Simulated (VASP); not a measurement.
# Gap, carriers and strain in GaAs, part 2 of 7

The runs below take GaAs at its given cell and follow the band edges through several levels. The start is a cell from a database of measured crystal structures.

VASP 6.6.1, plane waves and PAW; the level of theory is named at each step.

So far, least gap on mesh and path (eV): step 3 (bands on a dense mesh) 0.455.

### 4. Effective masses

Level of this step: PBEsol; plane waves and PAW (Ga_d, As) (VASP).

Masses follow from the curvature at each edge; two step lengths test the parabola and the numerical noise.

INCAR

```
SYSTEM = GaAs
PREC = Accurate
ENCUT = 400
EDIFF = 1E-08
NELM = 100
ISMEAR = 0
SIGMA = 0.02
LREAL = .FALSE.
ALGO = Normal
GGA = PS
NBANDS = 15
LORBIT = 11
LWAVE = .FALSE.
LCHARG = .FALSE.
KPAR = 4
```

POSCAR

```
GaAs
1.0
    0.0000000000      2.8268500000      2.8268500000
    2.8268500000      0.0000000000      2.8268500000
    2.8268500000      2.8268500000      0.0000000000
Ga As
1 1
Direct
    0.0000000000      0.0000000000      0.0000000000
    0.7500000000      0.7500000000      0.7500000000
```

KPOINTS

```
Automatic mesh
0
Gamma
8 8 8
0 0 0
```

KPOINTS_OPT

```
points round the band edges
26
Reciprocal
  0.0000000000   0.0000000000   0.0000000000 1
  0.0000000000   0.0000000000   0.0000000000 1
 -0.0000000000  -0.0035992572  -0.0035992572 1
  0.0000000000   0.0035992572   0.0035992572 1
 -0.0035992572   0.0000000000  -0.0035992572 1
  0.0035992572   0.0000000000   0.0035992572 1
 -0.0035992572  -0.0035992572   0.0000000000 1
  0.0035992572   0.0035992572  -0.0000000000 1
 -0.0000000000  -0.0134972145  -0.0134972145 1
  0.0000000000   0.0134972145   0.0134972145 1
 -0.0134972145   0.0000000000  -0.0134972145 1
  0.0134972145   0.0000000000   0.0134972145 1
 -0.0134972145  -0.0134972145   0.0000000000 1
  0.0134972145   0.0134972145  -0.0000000000 1
 -0.0000000000  -0.0035992572  -0.0035992572 1
  0.0000000000   0.0035992572   0.0035992572 1
 -0.0035992572   0.0000000000  -0.0035992572 1
  0.0035992572   0.0000000000   0.0035992572 1
 -0.0035992572  -0.0035992572   0.0000000000 1
  0.0035992572   0.0035992572  -0.0000000000 1
 -0.0000000000  -0.0134972145  -0.0134972145 1
  0.0000000000   0.0134972145   0.0134972145 1
 -0.0134972145   0.0000000000  -0.0134972145 1
  0.0134972145   0.0000000000   0.0134972145 1
 -0.0134972145  -0.0134972145   0.0000000000 1
  0.0134972145   0.0134972145  -0.0000000000 1
```

Potentials, in the order of the species: Ga_d and As (PBE family, release 64).

Run with:

```sh
$ mpirun -np 4 vasp_std
```

The log of the run:

```text
[... set-up lines as in an earlier step ...]
 entering main loop
       N       E                     dE             d eps       ncg     rms          rms(c)
[... 11 cycles as in an earlier step ...]
DAV:  12    -0.908523529227E+01   -0.33875E-07   -0.84071E-07  1186   0.141E-02    0.160E-03
DAV:  13    -0.908523532098E+01   -0.28715E-07   -0.18965E-07  1073   0.333E-03    0.576E-04
DAV:  14    -0.908523531995E+01    0.10359E-08   -0.39924E-09   841   0.490E-04
   1 F= -.90852353E+01 E0= -.90852353E+01  d E =-.552799E-18
 Start KPOINTS_OPT (optional k-point list driver)
k-point batch [1-26\26]
       N       E                     dE             ncg
DAV:   1    -0.415650296860E+03   -0.13801E+04      780
DAV:   2    -0.243916781247E+04   -0.20235E+04      815
DAV:   3    -0.260133755895E+04   -0.16217E+03      829
DAV:   4    -0.260487828352E+04   -0.35407E+01     1033
DAV:   5    -0.260491804764E+04   -0.39764E-01      899
DAV:   6    -0.260491967593E+04   -0.16283E-02     1206
DAV:   7    -0.260491969274E+04   -0.16813E-04     1053
DAV:   8    -0.260491969356E+04   -0.81257E-06      977
DAV:   9    -0.260491969360E+04   -0.43528E-07      906
DAV:  10    -0.260491969360E+04   -0.40836E-09      887
```

Wall time 12 s (4 MPI ranks of AMD EPYC 7R43, shared host); peak memory 0.56 GiB.

From OUTCAR (step 4):

```text
The static configuration has the point symmetry T_d .

 Found     29 irreducible k-points:

   NELECT =      18.0000    total number of electrons

 E-fermi :   3.9193

 k-point     1 :       0.0000    0.0000    0.0000
  band No.  band energies     occupation
    ...
      5     -10.8898      2.00000
      6      -8.9477      2.00000
      7       3.8054      2.00000
      8       3.8054      2.00000
      9       3.8054      2.00000
     10       4.2598      0.00000
     11       7.4933      0.00000
     12       7.4933      0.00000
     13       7.4933      0.00000
     14      11.1946      0.00000
    ...

 k-point     2 :       0.1250    0.0000    0.0000
  band No.  band energies     occupation
    ...
      5     -10.8897      2.00000
      6      -8.7639      2.00000
      7       1.8170      2.00000
      8       3.5667      2.00000
      9       3.5667      2.00000
     10       5.3483      0.00000
     11       7.8433      0.00000
     12       7.8434      0.00000
     13       7.9375      0.00000
     14      12.1550      0.00000
    ...

  Total        0.0365999      0.0365999      0.0365999     -0.0000000      0.0000000     -0.0000000
  in kB        1.2979337      1.2979337      1.2979337     -0.0000000      0.0000000     -0.0000000
  external PRESSURE =       1.2979337 kB  Pullay stress =       0.0000000 kB

 POSITION                                       TOTAL-FORCE (eV/Angst)
 -----------------------------------------------------------------------------------
      0.00000      0.00000      0.00000         0.000000      0.000000      0.000000
      4.24027      4.24027      4.24027        -0.000000     -0.000000     -0.000000
 -----------------------------------------------------------------------------------
    total drift:                               -0.000001     -0.000001     -0.000000

  FREE ENERGIE OF THE ION-ELECTRON SYSTEM (eV)
  ---------------------------------------------------
  free  energy   TOTEN  =        -9.0852353199 eV

  energy  without entropy=       -9.0852353199  energy(sigma->0) =       -9.08523532

[... 9 parts as in an earlier step ...]

[... 5 further parts left out ...]
```

Numbers from this step:

- SCF cycles: 14
- bands: 15
- irreducible k-points: 29
- free energy (TOTEN): -9.085 eV
- Fermi energy: 3.919 eV
- pressure: 0.1298 GPa

Central differences; holes have negative curvature. Effective masses along the Cartesian axes:

| edge | band from the gap | direction | step (Å⁻¹) | mass (electron masses) |
| --- | --- | --- | --- | --- |
| VBM | -1 | x | 0.008 | -0.3387 |
| VBM | -2 | x | 0.008 | -0.338 |
| VBM | -3 | x | 0.008 | -0.02673 |
| VBM | -1 | y | 0.008 | -0.3387 |
| VBM | -2 | y | 0.008 | -0.338 |
| VBM | -3 | y | 0.008 | -0.02673 |
| VBM | -1 | z | 0.008 | -0.3387 |
| VBM | -2 | z | 0.008 | -0.338 |
| VBM | -3 | z | 0.008 | -0.02673 |
| VBM | -1 | x | 0.03 | -0.34 |
| VBM | -2 | x | 0.03 | -0.3399 |
| VBM | -3 | x | 0.03 | -0.03232 |
| VBM | -1 | y | 0.03 | -0.34 |
| VBM | -2 | y | 0.03 | -0.3399 |
| VBM | -3 | y | 0.03 | -0.03232 |
| VBM | -1 | z | 0.03 | -0.34 |
| VBM | -2 | z | 0.03 | -0.3399 |
| VBM | -3 | z | 0.03 | -0.03232 |
| CBM | 1 | x | 0.008 | 0.0268 |
| CBM | 1 | y | 0.008 | 0.0268 |
| CBM | 1 | z | 0.008 | 0.0268 |
| CBM | 1 | x | 0.03 | 0.03243 |
| CBM | 1 | y | 0.03 | 0.03243 |
| CBM | 1 | z | 0.03 | 0.03243 |

The run ends at a pressure of 0.13 GPa.

### 5. Bands with spin-orbit coupling

This step: PBEsol, spin-orbit coupling; plane waves and PAW (Ga_d, As) (VASP 6.6.1).

Spin-orbit coupling can split and shift the band edges, more so for heavy elements, so the bands are solved again with spinors.

INCAR

```
SYSTEM = GaAs
PREC = Accurate
ENCUT = 400
EDIFF = 1E-06
NELM = 100
ISMEAR = 0
SIGMA = 0.02
LREAL = .FALSE.
ALGO = Normal
GGA = PS
LNONCOLLINEAR = .TRUE.
MAGMOM = 0 0 0 0 0 0
NBANDS = 30
GGA_COMPAT = .FALSE.
LASPH = .TRUE.
LSORBIT = .TRUE.
LORBIT = 11
LWAVE = .FALSE.
LCHARG = .FALSE.
KPAR = 4
ISIF = 2
```

POSCAR is that of step 4.

KPOINTS is that of step 4.

KPOINTS_OPT

```
Line mode
16
Line-mode
Reciprocal
  0.00000000   0.00000000   0.00000000 GAMMA
  0.50000000   0.00000000   0.50000000 X

  0.50000000   0.00000000   0.50000000 X
  0.50000000   0.25000000   0.75000000 W

  0.50000000   0.25000000   0.75000000 W
  0.37500000   0.37500000   0.75000000 K

  0.37500000   0.37500000   0.75000000 K
  0.00000000   0.00000000   0.00000000 GAMMA

  0.00000000   0.00000000   0.00000000 GAMMA
  0.50000000   0.50000000   0.50000000 L

  0.50000000   0.50000000   0.50000000 L
  0.62500000   0.25000000   0.62500000 U

  0.62500000   0.25000000   0.62500000 U
  0.50000000   0.25000000   0.75000000 W

  0.50000000   0.25000000   0.75000000 W
  0.50000000   0.50000000   0.50000000 L

  0.50000000   0.50000000   0.50000000 L
  0.37500000   0.37500000   0.75000000 K

  0.62500000   0.25000000   0.62500000 U
  0.50000000   0.00000000   0.50000000 X
```

Run with:

```sh
$ mpirun -np 4 vasp_ncl
```

The log of the run:

```text
[... set-up lines as in an earlier step ...]
 entering main loop
       N       E                     dE             d eps       ncg     rms          rms(c)
DAV:   1     0.115207295810E+03    0.11521E+03   -0.72962E+03  2826   0.145E+03
DAV:   2     0.575880806531E+01   -0.10945E+03   -0.10348E+03  2734   0.376E+02
DAV:   3    -0.883536451720E+01   -0.14594E+02   -0.14403E+02  3034   0.105E+02
DAV:   4    -0.929602380452E+01   -0.46066E+00   -0.45993E+00  3056   0.205E+01
DAV:   5    -0.930404995890E+01   -0.80262E-02   -0.80253E-02  2954   0.262E+00    0.294E+00
DAV:   6    -0.913557866462E+01    0.16847E+00   -0.20015E-01  3836   0.981E+00    0.168E+00
DAV:   7    -0.910506364352E+01    0.30515E-01   -0.91146E-02  3442   0.255E+00    0.546E-01
DAV:   8    -0.910360928791E+01    0.14544E-02   -0.15561E-02  3284   0.190E+00    0.142E-01
DAV:   9    -0.910366548027E+01   -0.56192E-04   -0.17932E-03  3384   0.863E-01    0.634E-02
DAV:  10    -0.910368925685E+01   -0.23777E-04   -0.22371E-04  2950   0.139E-01    0.267E-02
DAV:  11    -0.910370100893E+01   -0.11752E-04   -0.23389E-05  3788   0.639E-02    0.133E-02
DAV:  12    -0.910371078482E+01   -0.97759E-05   -0.13169E-05  2808   0.269E-02    0.467E-03
DAV:  13    -0.910371080158E+01   -0.16765E-07   -0.38836E-07  2204   0.744E-03
   1 F= -.91037108E+01 E0= -.91037108E+01  d E =-.800555E-16  mag=     0.0000     0.0000    -0.0000
 Start KPOINTS_OPT (optional k-point list driver)
k-point batch [1-43\160]
       N       E                     dE             ncg
DAV:   1     0.117409812774E+03   -0.18535E+05     2798
DAV:   2    -0.461456013224E+04   -0.47320E+04     2732
DAV:   3    -0.523347658466E+04   -0.61892E+03     3170
DAV:   4    -0.525168199550E+04   -0.18205E+02     3116
DAV:   5    -0.525197743235E+04   -0.29544E+00     3084
DAV:   6    -0.525199074864E+04   -0.13316E-01     3840
DAV:   7    -0.525199092144E+04   -0.17281E-03     3298
DAV:   8    -0.525199092330E+04   -0.18523E-05     2500
DAV:   9    -0.525199092350E+04   -0.20426E-06     2082
[...]
k-point batch [130-160\160]
       N       E                     dE             ncg
DAV:   1     0.580833101681E+04   -0.16522E+05     2028
DAV:   2     0.241276731166E+04   -0.33956E+04     1952
DAV:   3     0.197581926169E+04   -0.43695E+03     2284
DAV:   4     0.196333837201E+04   -0.12481E+02     2188
DAV:   5     0.196313379625E+04   -0.20458E+00     2198
DAV:   6     0.196312496708E+04   -0.88292E-02     2686
DAV:   7     0.196312480312E+04   -0.16396E-03     2414
DAV:   8     0.196312480233E+04   -0.78314E-06     1778
```

It took 1.8 min on 4 MPI ranks; peak memory 1.1 GiB.

Parts of OUTCAR (step 5):

```text
   k-points           NKPTS =     43   k-points in BZ     NKDIM =     43   number of bands    NBANDS=     30

   NELECT =      18.0000    total number of electrons

 E-fermi :   4.0185

 k-point     1 :       0.0000    0.0000    0.0000
  band No.  band energies     occupation
    ...
     14       3.5839      1.00000
     15       3.9145      1.00000
     16       3.9145      1.00000
     17       3.9145      1.00000
     18       3.9145      1.00000
     19       4.2612      0.00000
     20       4.2612      0.00000
     21       7.3693      0.00000
     22       7.3693      0.00000
     23       7.5549      0.00000
    ...

  Total        0.0363801      0.0363801      0.0363801      0.0000000      0.0000000     -0.0000000
  in kB        1.2901386      1.2901386      1.2901386      0.0000000      0.0000000     -0.0000000
  external PRESSURE =       1.2901386 kB  Pullay stress =       0.0000000 kB

 POSITION                                       TOTAL-FORCE (eV/Angst)
 -----------------------------------------------------------------------------------
      0.00000      0.00000      0.00000         0.000000     -0.000000      0.000000
      4.24027      4.24027      4.24027        -0.000000      0.000000     -0.000000
 -----------------------------------------------------------------------------------
    total drift:                               -0.000001     -0.000001     -0.000001

  FREE ENERGIE OF THE ION-ELECTRON SYSTEM (eV)
  ---------------------------------------------------
  free  energy   TOTEN  =        -9.1037108016 eV

  energy  without entropy=       -9.1037108016  energy(sigma->0) =       -9.10371080

 Spin-Orbit-Coupling matrix elements
 Ion:    1  E_soc:     -0.0120170
 Ion:    2  E_soc:     -0.0239063

 magnetization (x)
# of ion       s       p       d       tot
------------------------------------------
    1        0.000   0.000   0.000   0.000
    2       -0.000   0.000   0.000   0.000
--------------------------------------------------
tot         -0.000   0.000   0.000   0.000

 magnetization (y)
# of ion       s       p       d       tot
------------------------------------------
    1        0.000   0.000   0.000   0.000
    2        0.000  -0.000   0.000  -0.000
--------------------------------------------------
tot          0.000  -0.000   0.000  -0.000

 magnetization (z)
# of ion       s       p       d       tot
------------------------------------------
    1        0.000   0.000   0.000   0.000
    2        0.000  -0.000  -0.000  -0.000
--------------------------------------------------
tot          0.000   0.000  -0.000   0.000

[... 6 parts as in an earlier step ...]

[... 10 further parts left out ...]
```

LASPH is switched on together with spin-orbit coupling, so the change from the scalar run holds both.

This step gave:

```yaml
scf_cycles: 13
bands: 30
irreducible_k_points: 43
free_energy_toten: -9.104 eV
fermi_energy: 4.019 eV
pressure: 0.1290 GPa
least_gap_on_mesh_and_path: 0.3465 eV
least_direct_gap_on_mesh_and_path: 0.3467 eV
```

The spin moment in the PAW sphere vanishes on all atoms.

On-site spin-orbit energy by atom:

| atom | on-site spin-orbit energy (eV) |
| --- | --- |
| Ga1 | -0.0120 |
| As2 | -0.0239 |

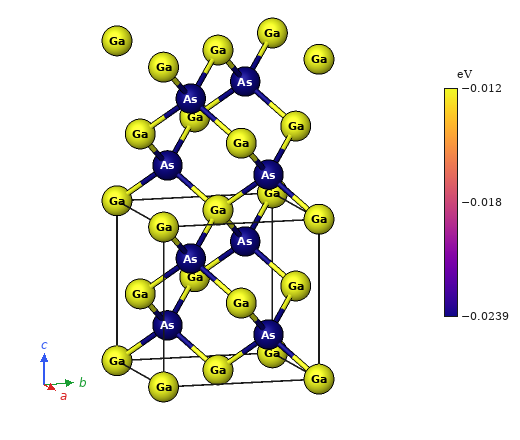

Atoms coloured by on-site spin-orbit energy. Bonds to atoms that aren't drawn are left out. 1×1×2 conventional cells are drawn. Some periodic images of atoms are drawn too.

Electronic bands along the path, in eV, zero at the valence-band top; v1 is the highest filled band, c1 the lowest empty one:

| point | v4 | v3 | v2 | v1 | c1 | c2 | c3 | c4 |
| --- | --- | --- | --- | --- | --- | --- | --- | --- |
| Γ | 0.00 | 0.00 | 0.00 | 0.00 | 0.35 | 0.35 | 3.45 | 3.45 |
| X | -2.85 | -2.85 | -2.77 | -2.77 | 1.24 | 1.24 | 1.46 | 1.46 |
| W | -3.75 | -3.63 | -3.51 | -3.47 | 4.36 | 4.52 | 4.56 | 4.56 |
| K | -4.05 | -3.99 | -2.39 | -2.38 | 1.76 | 1.76 | 4.43 | 4.49 |
| Γ | 0.00 | 0.00 | 0.00 | 0.00 | 0.35 | 0.35 | 3.45 | 3.45 |
| L | -1.36 | -1.36 | -1.16 | -1.16 | 0.82 | 0.82 | 4.43 | 4.43 |
| U | -4.05 | -3.99 | -2.39 | -2.38 | 1.76 | 1.76 | 4.43 | 4.49 |
| W | -3.75 | -3.63 | -3.51 | -3.47 | 4.36 | 4.52 | 4.56 | 4.56 |
| L | -1.36 | -1.36 | -1.16 | -1.16 | 0.82 | 0.82 | 4.43 | 4.43 |
| K | -4.05 | -3.99 | -2.39 | -2.38 | 1.76 | 1.76 | 4.43 | 4.49 |
| jump to U | -4.05 | -3.99 | -2.39 | -2.38 | 1.76 | 1.76 | 4.43 | 4.49 |
| X | -2.85 | -2.85 | -2.77 | -2.77 | 1.24 | 1.24 | 1.46 | 1.46 |

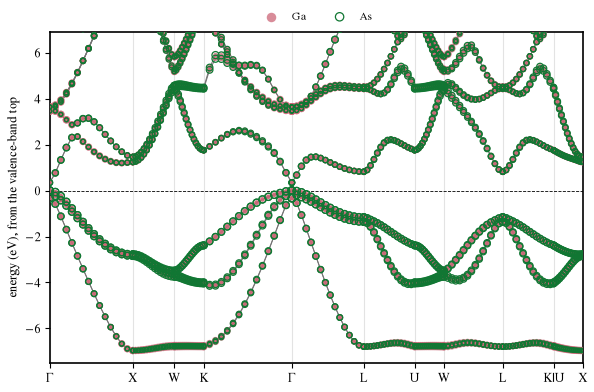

Electronic bands along the path; dots are coloured as in the legend, and their area grows with the weight.

[end of part 2 of 7]

[Lines on the potential files, build, host, timing and source positions are cut from VASP's logs without a mark.]

[Logs are printed without paths, hosts, clocks, repeated set-up lines and the standing remarks that a program may print on its own settings, such as how far it seeks lower states.]

[Hosts, paths, dates, database ids (printed as entryN), source tags and the programs' standing remarks are cut or masked in the printed files.]

[In band tables of VASP the shares of atoms and orbitals are scaled to a sum of 1 inside the atoms' spheres.]
